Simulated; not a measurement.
Single-point calculation, with input and output: Al₅S₆ (charge +1)

System: Al₅S₆, charge +1, multiplicity 3.
Method: UKS r2SCAN-D4/def2-TZVP.

The geometry comes from this level: r2SCAN-D4/def2-SVP.

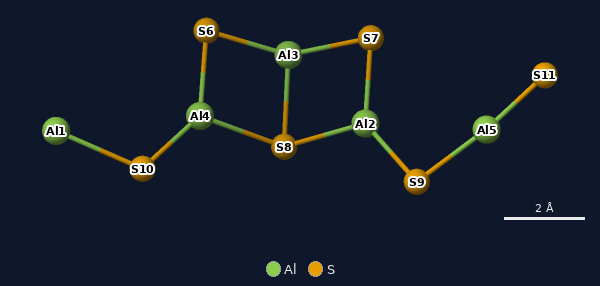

Figure 1. The structure as given in the input (ball-and-stick view, seen at a tilt; atoms are numbered from 1 in the order of the input). Sticks mark near contacts. Bond lengths as drawn: Al–S 2.00 to 2.37 Å.

Input file
```yaml
crystal:
  periodic: [false, false, false]
  atoms:
    - {symbol: Al, position_ang: [-0.803769, 5.981620, -1.829621]}
    - {symbol: Al, position_ang: [-0.058806, -1.547518, 0.017812]}
    - {symbol: Al, position_ang: [1.644886, 0.572100, 0.481626]}
    - {symbol: Al, position_ang: [0.225300, 2.459851, -1.026166]}
    - {symbol: Al, position_ang: [-1.197572, -4.340635, 1.278392]}
    - {symbol: S, position_ang: [1.741807, 2.722745, 0.555037]}
    - {symbol: S, position_ang: [1.398717, -1.249137, 1.627368]}
    - {symbol: S, position_ang: [0.410483, 0.161960, -1.422356]}
    - {symbol: S, position_ang: [-1.567916, -2.999595, -0.431328]}
    - {symbol: S, position_ang: [-1.092571, 3.647251, -2.148959]}
    - {symbol: S, position_ang: [-0.700549, -5.408641, 2.898175]}
basis:
  gaussian: {orbitals: def2-TZVP, initial_orbitals: start.molden}
total_charge: 1
magnetization: {spin_polarized: true, initial_magnetization: 2}
hamiltonian: {xc: r2scan, dispersion: d4}
scf: {omitted_lower_state_checks: [starts]}
output: {orbitals: {seedname: orbitals}}
```

Machine: 4 threads of AMD EPYC, 23 GiB of memory available, shared host.

Launch command:
```bash
dft run in.yaml --threads 4 --pin off --events-out ev --progress --plain --max-ram 6963MiB
```

What the program printed
```
Functional definition: r2SCAN
  name "r2SCAN"
  cite "Furness, Kaplan, Ning, Perdew & Sun, J. Phys. Chem. Lett. 11, 8208 (2020) doi:10.1021/acs.jpclett.0c02405"
  cite "Furness, Kaplan, Ning, Perdew & Sun, J. Phys. Chem. Lett. 11, 9248 (2020) doi:10.1021/acs.jpclett.0c03077"
  parent r2scan
  parameter k0 = 0.174
  parameter k1 = 0.065
  parameter a1 = 4.9479
  exchange = r2scan_x(k0 = k0, k1 = k1, a1 = a1)
  correlation = r2scan_c
these checks for a lower state are left out or cut short: starts
2861 factors; their error is unknown
mean field evaluation 1: about -97995.8260 eV, gradient 1.1e1 eV
mean field evaluation 2: about -97995.9217 eV, gradient 2.2e-1 eV
mean field evaluation 4: about -97995.8716 eV, gradient 2.5e-2 eV
mean field evaluation 8: about -97995.8716 eV, gradient 2.2e-5 eV
mean field -97995.87156390 eV, -3601.2818559858 hartree, gradient 5.2e-6 eV, S^2 2.004982; 0 other end points of the search recorded, 0 dependent functions left out
reference -97995.87158985 eV, -3601.2818569394 hartree; 81, 79 occupied and 326, 328 virtual orbitals, 2861 factors
Total energy: -97996.06453201 eV, -3601.2889474332 hartree
Checks for a lower state left out: starts
```

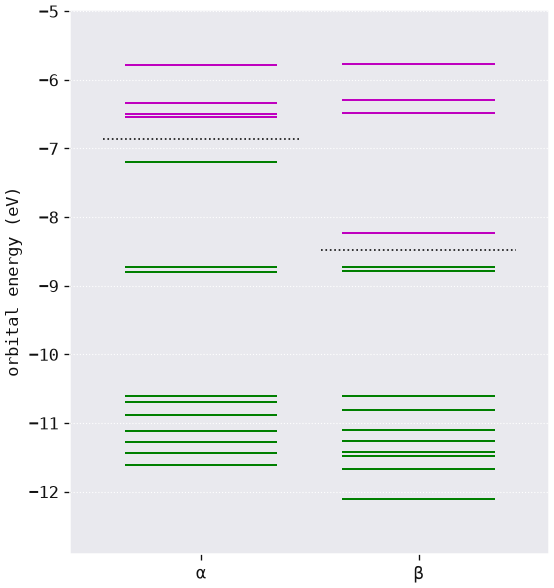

Figure 2. Orbital energies near the frontier for α and β spins; the dotted line parts filled from empty levels, and levels within 0.02 eV of each other stand side by side. α: highest filled −7.20 eV, lowest empty −6.54 eV, 0.66 eV apart; β: highest filled −8.73 eV, lowest empty −8.24 eV, 0.49 eV apart.

Results in brief

- outcome: converged
- total energy: −97996.0645 eV
- mean-field energy: −97995.8716 eV
- dispersion energy: −0.1929 eV
- ⟨S²⟩: 2.005
- SCF solution under orbital rotations: stable
- HOMO (either spin): −7.20 eV
- LUMO (either spin): −8.24 eV
- wall time: 44 s (CPU time 2.8 min)
- peak memory: 1.6 GiB
